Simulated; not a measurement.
# O2 (triplet): wave-function methods side by side at distance O1–O2 = 3.232 Å, 6-31G

Aim: climb from Hartree-Fock through coupled cluster and multireference methods for O2 (triplet) at one geometry and basis, and see what each rung misses.

Computed with an electronic-structure code, Gaussian basis. Level: 6-31G, core rule «outside noble gas», up to 2 orbitals frozen.

Plan: UHF; CCSD(T) on ROHF; CCSD(T) on UHF; BCCD(T) on ROHF; CISD; CCSDT(Q) on UHF; CISDTQ; CASSCF and MRCISD+Q, 4 electrons in 4 orbitals; CASSCF and NEVPT2, 4 electrons in 4 orbitals; CASSCF and MRCISD+Q, 12 electrons in 8 orbitals; CASSCF and NEVPT4(SD), 12 electrons in 8 orbitals; CASSCF and NEVPT2, 12 electrons in 8 orbitals; Full CI.

24 further runs of the same task are left out: 4 for a known fault of the program, 18 that didn't finish, 2 set aside as unsound or not needed.

### Step 1. The geometry

The geometry derives from a PBE0/def2-TZVP stationary point (not a proven minimum). One bond is set to the value named and the two fragments are kept rigid.

2 atoms, charge 0, spin multiplicity 3.

Atoms are counted from 1 here; the program's logs count them from 0.

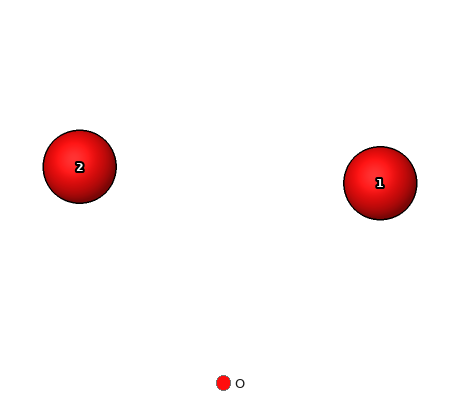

The structure; oxygen red; atoms are numbered from 1 in the order of the file.

In the tables R marks a restricted open-shell determinant and U an unrestricted one; 'pair' is the active space of 4 electrons in 4 orbitals; 'valence' is the active space of 12 electrons in 8 orbitals; energies count from the table's Hartree-Fock row.

### Step 2. UHF

File in.yaml:

```yaml
crystal:
  periodic: [false, false, false]
  atoms:
    - {symbol: O, position_ang: [0.000000, 0.000000, 0.000000]}
    - {symbol: O, position_ang: [0.000000, 0.000000, 3.232000]}
basis:
  gaussian: {orbitals: 6-31G}
magnetization: {spin_polarized: true, initial_magnetization: 2}
hamiltonian: {xc: hf}
output: {orbitals: {seedname: orbitals}}
```

Started as:

```
dft run in.yaml --threads 1 --pin off --events-out ev --progress --plain --max-ram 2393MiB
```

What it wrote, cut to the lines that bear on the results:

```text
Functional definition: HF
  name "HF"
  cite "Fock, Z. Phys. 61, 126 (1930) doi:10.1007/BF01340294"
  parent pbe
[...]
151 factors; integrals over basis functions are off by at most 1.2e-4 eV
[...]
mean field -4068.58465050 eV, -149.5177281202 hartree, gradient 2.2e-6 eV, S^2 3.003593; 11 other end points of the search recorded, 0 dependent functions left out
reference -4068.58465050 eV, -149.5177281202 hartree; 9, 7 occupied and 9, 11 virtual orbitals, 151 factors
Total energy: -4068.58465050 eV, -149.5177281202 hartree
```

Run time: 0.63 s. Hardware: 1 thread of Arm Neoverse V1, shared host.

From the report: ⟨S²⟩ of the determinant 3.004 (pure triplet: 2.00). The determinant is far from a pure spin state, so its energy mixes those of several spin states (harmless only where they are near-degenerate, as at dissociation).

### Step 3. CCSD(T) on ROHF

File in.yaml:

```yaml
crystal:
  periodic: [false, false, false]
  atoms:
    - {symbol: O, position_ang: [0.000000, 0.000000, 0.000000]}
    - {symbol: O, position_ang: [0.000000, 0.000000, 3.232000]}
basis:
  gaussian: {orbitals: 6-31G}
magnetization: {spin_polarized: false, initial_magnetization: 2}
correlation: {method: ccsd_t, electrons: outside_noble_gas}
```

Same command.

What it wrote, cut to the lines that bear on the results:

```text
Functional definition: HF
  name "HF"
  cite "Fock, Z. Phys. 61, 126 (1930) doi:10.1007/BF01340294"
  parent pbe
[...]
151 factors; integrals over basis functions are off by at most 1.2e-4 eV
[...]
mean field -4066.34552167 eV, -149.4354416535 hartree, gradient 1.2e-8 eV, S^2 2.000000; 26 other end points of the search recorded, 0 dependent functions left out
[...]
determinant -4066.34552167 eV, -149.4354416535 hartree, with singles and doubles -4070.39719059 eV, -149.5843377400 hartree
determinant -4066.31982549 eV, -149.4344973361 hartree, with singles and doubles -4070.44642728 eV, -149.5861471548 hartree
determinant -4066.31312469 eV, -149.4342510865 hartree, with singles and doubles -4070.44216522 eV, -149.5859905269 hartree
determinant -4066.29796337 eV, -149.4336939182 hartree, with singles and doubles -4070.42896611 eV, -149.5855054687 hartree
[...]
determinant -4060.84059620 eV, -149.2331393736 hartree, with singles and doubles -4072.17903541 eV, -149.6498193292 hartree
determinant -4060.12317635 eV, -149.2067746806 hartree, with singles and doubles -4072.57464851 eV, -149.6643578425 hartree
unrestricted determinant -4068.58465050 eV, -149.5177281202 hartree, S^2 3.0036
2 core orbitals not correlated: weight in the atoms' cores, before any rotation towards them, 1.000 or more for the frozen orbitals, at most 0.000 for the correlated occupied ones
reference -4060.12317635 eV, -149.2067746806 hartree; 7, 5 occupied and 9, 11 virtual orbitals, 151 factors
second order -12.36658328 eV of doubles, -0.01876424 eV of singles
cycle   1  -12.45147230 eV  change   -1.5e-7 eV  update   1.5e-6
[...]
cycle   4  -12.45146681 eV  change    1.4e-6 eV  update   1.1e-6
perturbative correction -1.91346014 eV, -0.0703183630 hartree
WARN: the results are in doubt because among natural orbitals full CI differs from the method by +0.701 eV
Total energy: -4074.48810330 eV, -149.7346760089 hartree
In doubt: among natural orbitals full CI differs from the method by +0.701 eV
```

Wall time 4.2 s (1 thread of Arm Neoverse V1, shared host).

From the report: correlation -14.3649 eV; T1 0.291; largest double amplitude 1.40. Mind the lines of doubt at the end of the log.

### Step 4. CCSD(T) on UHF

Edit in.yaml of step 3 so:

```diff
@@ -7,3 +7,3 @@
   gaussian: {orbitals: 6-31G}
-magnetization: {spin_polarized: false, initial_magnetization: 2}
+magnetization: {spin_polarized: true, initial_magnetization: 2}
 correlation: {method: ccsd_t, electrons: outside_noble_gas}
```

The command is unchanged.

What it wrote, cut to the lines that bear on the results:

```text
Functional definition: HF
  name "HF"
  cite "Fock, Z. Phys. 61, 126 (1930) doi:10.1007/BF01340294"
  parent pbe
[...]
151 factors; integrals over basis functions are off by at most 1.2e-4 eV
[...]
mean field -4068.58465050 eV, -149.5177281202 hartree, gradient 1.1e-10 eV, S^2 3.003593; 35 other end points of the search recorded, 0 dependent functions left out
determinant -4068.58465050 eV, -149.5177281202 hartree, with singles and doubles -4072.53019085 eV, -149.6627240535 hartree
determinant -4068.58175947 eV, -149.5176218766 hartree, with singles and doubles -4072.54079048 eV, -149.6631135828 hartree
determinant -4068.58157431 eV, -149.5176150723 hartree, with singles and doubles -4072.54183485 eV, -149.6631519627 hartree
determinant -4068.58042447 eV, -149.5175728165 hartree, with singles and doubles -4072.53155344 eV, -149.6627741280 hartree
[...]
determinant -4068.56533619 eV, -149.5170183325 hartree, with singles and doubles -4072.57159221 eV, -149.6642455255 hartree
determinant -4068.55455493 eV, -149.5166221284 hartree, with singles and doubles -4072.55895234 eV, -149.6637810187 hartree
determinant -4054.28884228 eV, -148.9923668580 hartree, with no singles and doubles
2 core orbitals not correlated: weight in the atoms' cores, before any rotation towards them, 1.000 or more for the frozen orbitals, at most 0.000 for the correlated occupied ones
reference -4068.58465050 eV, -149.5177281202 hartree; 7, 5 occupied and 9, 11 virtual orbitals, 151 factors
second order -2.78472951 eV of doubles, -0.00000000 eV of singles
cycle   1  -4.00532807 eV  change    6.5e-7 eV  update   3.9e-6
[...]
cycle   5  -4.00531731 eV  change    2.4e-6 eV  update   1.4e-6
perturbative correction -0.30535376 eV, -0.0112215436 hartree
WARN: these amplitudes may be one of several solutions (largest doubles amplitude 0.67, level shift 0.00 eV)
Total energy: -4072.89532157 eV, -149.6761423602 hartree
```

Run time: 3 s. Hardware: 1 thread of Arm Neoverse V1, shared host.

From the report: ⟨S²⟩ of the determinant 3.004 (pure triplet: 2.00); correlation -4.3107 eV; T1 0.004; largest double amplitude 0.67. The determinant is far from a pure spin state, so its energy mixes those of several spin states (harmless only where they are near-degenerate, as at dissociation). The report flags that the cluster equations may have other roots.

### Step 5. BCCD(T) on ROHF

File in.yaml:

```yaml
crystal:
  periodic: [false, false, false]
  atoms:
    - {symbol: O, position_ang: [0.000000, 0.000000, 0.000000]}
    - {symbol: O, position_ang: [0.000000, 0.000000, 3.232000]}
basis:
  gaussian: {orbitals: 6-31G}
magnetization: {spin_polarized: false, initial_magnetization: 2}
correlation: {method: bccd_t, electrons: outside_noble_gas}
```

The command is unchanged.

What it wrote, cut to the lines that bear on the results:

```text
Functional definition: HF
  name "HF"
  cite "Fock, Z. Phys. 61, 126 (1930) doi:10.1007/BF01340294"
  parent pbe
[...]
151 factors; integrals over basis functions are off by at most 1.2e-4 eV
[...]
mean field -4066.34552167 eV, -149.4354416535 hartree, gradient 1.2e-8 eV, S^2 2.000000; 26 other end points of the search recorded, 0 dependent functions left out
[...]
determinant -4066.34552167 eV, -149.4354416535 hartree, with singles and doubles -4070.39719059 eV, -149.5843377400 hartree
determinant -4066.31982549 eV, -149.4344973361 hartree, with singles and doubles -4070.44642728 eV, -149.5861471548 hartree
determinant -4066.31312469 eV, -149.4342510865 hartree, with singles and doubles -4070.44216522 eV, -149.5859905269 hartree
determinant -4066.29796337 eV, -149.4336939182 hartree, with singles and doubles -4070.42896611 eV, -149.5855054687 hartree
[...]
determinant -4060.84059620 eV, -149.2331393736 hartree, with singles and doubles -4072.17903541 eV, -149.6498193292 hartree
determinant -4060.12317635 eV, -149.2067746806 hartree, with singles and doubles -4072.57464851 eV, -149.6643578425 hartree
unrestricted determinant -4068.58465050 eV, -149.5177281202 hartree, S^2 3.0036
2 core orbitals not correlated: weight in the atoms' cores, before any rotation towards them, 1.000 or more for the frozen orbitals, at most 0.000 for the correlated occupied ones
reference -4060.12317635 eV, -149.2067746806 hartree; 7, 5 occupied and 9, 11 virtual orbitals, 151 factors
second order -12.36658328 eV of doubles, -0.01876424 eV of singles
cycle   1  -15.02731426 eV  change    -2.6e0 eV  update   1.2e-1
[...]
cycle  33  -12.46433045 eV  change    1.9e-6 eV  update   1.9e-6
perturbative correction -0.31029766 eV, -0.0114032285 hartree
WARN: these amplitudes may be one of several solutions (largest doubles amplitude 0.69, level shift 19.61 eV)
Total energy: -4072.89780446 eV, -149.6762336044 hartree
```

Wall time 4.4 s (1 thread of Arm Neoverse V1, shared host).

From the report: correlation -12.7746 eV; largest double amplitude 0.69. The report flags that the cluster equations may have other roots.

### Step 6. CISD

Edit in.yaml of step 5 so:

```diff
@@ -8,2 +8,2 @@
 magnetization: {spin_polarized: false, initial_magnetization: 2}
-correlation: {method: bccd_t, electrons: outside_noble_gas}
+correlation: {active_space: {ras: {orbitals: [5, 2, 9], electrons: 12, max_holes: 2, max_particles: 2}, fixed_orbitals: true}}
```

The command is unchanged.

What it wrote, cut to the lines that bear on the results:

```text
Functional definition: HF
  name "HF"
  cite "Fock, Z. Phys. 61, 126 (1930) doi:10.1007/BF01340294"
  parent pbe
[...]
151 factors; integrals over basis functions are off by at most 1.2e-4 eV
[...]
mean field -4066.34552167 eV, -149.4354416535 hartree, gradient 1.2e-8 eV, S^2 2.000000; 25 other end points of the search recorded, 0 dependent functions left out
reference -4066.34552167 eV, -149.4354416535 hartree; 9, 7 occupied and 9, 11 virtual orbitals, 151 factors
state -4070.33438362 eV, -149.5820296261 hartree
Total energy: -4070.33438362 eV, -149.5820296261 hartree
```

It took 1.4 s on 1 thread of Arm Neoverse V1, shared host.

From the report: 4,634 determinants.

### Step 7. CCSDT(Q) on UHF

File in.yaml:

```yaml
crystal:
  periodic: [false, false, false]
  atoms:
    - {symbol: O, position_ang: [0.000000, 0.000000, 0.000000]}
    - {symbol: O, position_ang: [0.000000, 0.000000, 3.232000]}
basis:
  gaussian: {orbitals: 6-31G}
magnetization: {spin_polarized: true, initial_magnetization: 2}
correlation: {method: ccsdt_q, electrons: outside_noble_gas}
```

The command is unchanged.

What it wrote, cut to the lines that bear on the results:

```text
Functional definition: HF
  name "HF"
  cite "Fock, Z. Phys. 61, 126 (1930) doi:10.1007/BF01340294"
  parent pbe
[...]
244 factors; integrals over basis functions are off by at most 2.3e-8 eV
[...]
mean field -4068.58468889 eV, -149.5177295310 hartree, gradient 2.2e-6 eV, S^2 3.003593; 35 other end points of the search recorded, 0 dependent functions left out
determinant -4068.58468889 eV, -149.5177295310 hartree, with singles and doubles -4072.53029884 eV, -149.6627280222 hartree
determinant -4068.58179304 eV, -149.5176231105 hartree, with singles and doubles -4072.54089736 eV, -149.6631175105 hartree
determinant -4068.58176173 eV, -149.5176219597 hartree, with singles and doubles -4072.54101202 eV, -149.6631217244 hartree
determinant -4068.58164028 eV, -149.5176174967 hartree, with singles and doubles -4072.54169634 eV, -149.6631468727 hartree
[...]
determinant -4068.56536504 eV, -149.5170193924 hartree, with singles and doubles -4072.57169174 eV, -149.6642491831 hartree
determinant -4068.55458623 eV, -149.5166232784 hartree, with singles and doubles -4072.55905830 eV, -149.6637849129 hartree
determinant -4054.28889582 eV, -148.9923688255 hartree, with no singles and doubles
2 core orbitals not correlated: weight in the atoms' cores, before any rotation towards them, 1.000 or more for the frozen orbitals, at most 0.000 for the correlated occupied ones
reference -4068.58468889 eV, -149.5177295310 hartree; 7, 5 occupied and 9, 11 virtual orbitals, 244 factors
second order -2.78481074 eV of doubles, -0.00000000 eV of singles
cycle   1  -3.14396973 eV  change   -3.6e-1 eV  update   4.2e-2
[...]
cycle  67  -4.35204632 eV  change   -3.9e-7 eV  update   1.1e-6
perturbative correction -0.00274532 eV, -0.0001008885 hartree
WARN: these amplitudes may be one of several solutions (largest doubles amplitude 0.94, level shift 0.00 eV)
Total energy: -4072.93948053 eV, -149.6777651720 hartree
```

Wall time 15 s (1 thread of Arm Neoverse V1, shared host).

From the report: ⟨S²⟩ of the determinant 3.004 (pure triplet: 2.00); correlation -4.3548 eV; T1 0.004; largest double amplitude 0.94. The determinant is far from a pure spin state, so its energy mixes those of several spin states (harmless only where they are near-degenerate, as at dissociation). The report flags that the cluster equations may have other roots.

### Step 8. CISDTQ

File in.yaml:

```yaml
crystal:
  periodic: [false, false, false]
  atoms:
    - {symbol: O, position_ang: [0.000000, 0.000000, 0.000000]}
    - {symbol: O, position_ang: [0.000000, 0.000000, 3.232000]}
basis:
  gaussian: {orbitals: 6-31G}
magnetization: {spin_polarized: false, initial_magnetization: 2}
correlation: {active_space: {ras: {orbitals: [5, 2, 9], electrons: 12, max_holes: 4, max_particles: 4}, fixed_orbitals: true}}
```

The command is unchanged.

What it wrote, cut to the lines that bear on the results:

```text
Functional definition: HF
  name "HF"
  cite "Fock, Z. Phys. 61, 126 (1930) doi:10.1007/BF01340294"
  parent pbe
[...]
151 factors; integrals over basis functions are off by at most 1.2e-4 eV
[...]
mean field -4066.34552167 eV, -149.4354416535 hartree, gradient 1.2e-8 eV, S^2 2.000000; 25 other end points of the search recorded, 0 dependent functions left out
reference -4066.34552167 eV, -149.4354416535 hartree; 9, 7 occupied and 9, 11 virtual orbitals, 151 factors
state -4072.86943913 eV, -149.6751911979 hartree
Total energy: -4072.86943913 eV, -149.6751911979 hartree
```

Wall time 30 s (1 thread of Arm Neoverse V1, shared host).

From the report: 530,984 determinants.

### Step 9. CASSCF and MRCISD+Q, 4 electrons in 4 orbitals

File in.yaml:

```yaml
crystal:
  periodic: [false, false, false]
  atoms:
    - {symbol: O, position_ang: [0.000000, 0.000000, 0.000000]}
    - {symbol: O, position_ang: [0.000000, 0.000000, 3.232000]}
basis:
  gaussian: {orbitals: 6-31G}
magnetization: {spin_polarized: false, initial_magnetization: 2}
correlation: {method: fic_mrcisd_q, electrons: outside_noble_gas, active_space: {window: {electrons: 4, orbitals: 4}}}
```

Same command.

What it wrote, cut to the lines that bear on the results:

```text
Functional definition: HF
  name "HF"
  cite "Fock, Z. Phys. 61, 126 (1930) doi:10.1007/BF01340294"
  parent pbe
[...]
151 factors; integrals over basis functions are off by at most 1.2e-4 eV
[...]
mean field -4066.34552167 eV, -149.4354416535 hartree, gradient 2.0e-6 eV, S^2 2.000000; 24 other end points of the search recorded, 0 dependent functions left out
reference -4060.84059620 eV, -149.2331393736 hartree; 9, 7 occupied and 9, 11 virtual orbitals, 151 factors
state -4069.64781350 eV, -149.5567986398 hartree
contracted CI cycle   1: correlation 0.00000000 eV, 0.0000000000 hartree, residual 1.69e1 eV
contracted CI cycle   2: correlation -3.10511245 eV, -0.1141107780 hartree, residual 1.86e0 eV
contracted CI cycle   3: correlation -3.15689518 eV, -0.1160137579 hartree, residual 2.99e-1 eV
contracted CI cycle   4: correlation -3.15845995 eV, -0.1160712622 hartree, residual 5.27e-2 eV
[...]
contracted CI cycle   8: correlation -3.52587871 eV, -0.1295736528 hartree, residual 3.86e-2 eV
contracted CI cycle   9: correlation -3.52590915 eV, -0.1295747713 hartree, residual 1.87e-2 eV
contracted CI cycle  10: correlation -3.52591381 eV, -0.1295749424 hartree, residual 6.39e-3 eV
contracted CI cycle  11: correlation -3.52591442 eV, -0.1295749651 hartree, residual 2.40e-3 eV
contracted CI cycle  12: correlation -3.52591466 eV, -0.1295749739 hartree, residual 2.88e-3 eV
contracted CI cycle  13: correlation -3.52591526 eV, -0.1295749958 hartree, residual 4.29e-3 eV
contracted CI cycle  14: correlation -3.52591566 eV, -0.1295750107 hartree, residual 2.16e-3 eV
contracted CI cycle  15: correlation -3.52591574 eV, -0.1295750133 hartree, residual 7.88e-4 eV
state -4066.66987301 eV, -149.4473613452 hartree; corrected -4070.52273783 eV, -149.5889515160 hartree
state -4069.64781350 eV, -149.5567986398 hartree; corrected -4072.92532121 eV, -149.6772448264 hartree
Total energy: -4072.92532121 eV, -149.6772448264 hartree
```

Wall time 2.9 s (1 thread of Arm Neoverse V1, shared host).

From the report: 10 determinants; active occupations 1.00, 1.00, 1.00, 1.00.

### Step 10. CASSCF and NEVPT2, 4 electrons in 4 orbitals

File in.yaml:

```yaml
crystal:
  periodic: [false, false, false]
  atoms:
    - {symbol: O, position_ang: [0.000000, 0.000000, 0.000000]}
    - {symbol: O, position_ang: [0.000000, 0.000000, 3.232000]}
basis:
  gaussian: {orbitals: 6-31G}
magnetization: {spin_polarized: false, initial_magnetization: 2}
correlation: {method: sc_nevpt2, electrons: outside_noble_gas, active_space: {window: {electrons: 4, orbitals: 4}}}
```

Same command.

What it wrote, cut to the lines that bear on the results:

```text
Functional definition: HF
  name "HF"
  cite "Fock, Z. Phys. 61, 126 (1930) doi:10.1007/BF01340294"
  parent pbe
[...]
151 factors; integrals over basis functions are off by at most 1.2e-4 eV
[...]
mean field -4066.34552167 eV, -149.4354416535 hartree, gradient 2.0e-6 eV, S^2 2.000000; 24 other end points of the search recorded, 0 dependent functions left out
reference -4060.84059620 eV, -149.2331393736 hartree; 9, 7 occupied and 9, 11 virtual orbitals, 151 factors
state -4069.64781350 eV, -149.5567986398 hartree
state -4069.64781350 eV, -149.5567986398 hartree; corrected -4072.38978739 eV, -149.6575643215 hartree
state -4066.66987301 eV, -149.4473613452 hartree
state -4066.66987301 eV, -149.4473613452 hartree; corrected -4069.59224684 eV, -149.5547566026 hartree
state -4069.64781350 eV, -149.5567986398 hartree; corrected -4072.38978739 eV, -149.6575643215 hartree
Total energy: -4072.38978739 eV, -149.6575643215 hartree
```

Run time: 2.2 s. Hardware: 1 thread of Arm Neoverse V1, shared host.

From the report: 10 determinants; active occupations 1.00, 1.00, 1.00, 1.00.

### Step 11. CASSCF and MRCISD+Q, 12 electrons in 8 orbitals

File in.yaml:

```yaml
crystal:
  periodic: [false, false, false]
  atoms:
    - {symbol: O, position_ang: [0.000000, 0.000000, 0.000000]}
    - {symbol: O, position_ang: [0.000000, 0.000000, 3.232000]}
basis:
  gaussian: {orbitals: 6-31G}
magnetization: {spin_polarized: false, initial_magnetization: 2}
correlation: {method: fic_mrcisd_q, electrons: outside_noble_gas, active_space: {window: {electrons: 12, orbitals: 8}, shells: [{species: O, l: s, shell: 2}, {species: O, l: p, shell: 2}]}}
```

Same command.

What it wrote, cut to the lines that bear on the results:

```text
Functional definition: HF
  name "HF"
  cite "Fock, Z. Phys. 61, 126 (1930) doi:10.1007/BF01340294"
  parent pbe
[...]
244 factors; integrals over basis functions are off by at most 2.3e-8 eV
[...]
mean field -4066.34555813 eV, -149.4354429933 hartree, gradient 2.0e-6 eV, S^2 2.000000; 24 other end points of the search recorded, 0 dependent functions left out
reference -4066.34555813 eV, -149.4354429933 hartree; 9, 7 occupied and 9, 11 virtual orbitals, 244 factors
state -4069.64823800 eV, -149.5568142398 hartree
contracted CI cycle   1: correlation 0.00000000 eV, 0.0000000000 hartree, residual 1.69e1 eV
contracted CI cycle   2: correlation -3.11746695 eV, -0.1145647973 hartree, residual 1.69e0 eV
contracted CI cycle   3: correlation -3.15629751 eV, -0.1159917940 hartree, residual 3.53e-1 eV
contracted CI cycle   4: correlation -3.15831356 eV, -0.1160658826 hartree, residual 6.75e-2 eV
contracted CI cycle   5: correlation -3.15837208 eV, -0.1160680331 hartree, residual 1.86e-2 eV
contracted CI cycle   6: correlation -3.15837702 eV, -0.1160682145 hartree, residual 2.27e-3 eV
contracted CI cycle   7: correlation -3.15837709 eV, -0.1160682171 hartree, residual 4.83e-4 eV
state -4069.64823800 eV, -149.5568142398 hartree; corrected -4072.92544823 eV, -149.6772494944 hartree
Total energy: -4072.92544823 eV, -149.6772494944 hartree
Checks for a lower state left out: starts, orbital_swaps
```

Run time: 1.4 s. Hardware: 1 thread of Arm Neoverse V1, shared host.

From the report: 192 determinants; active occupations 2.00, 2.00, 2.00, 2.00, 1.00, 1.00, 1.00, 1.00.

[end of part 1 of 2]
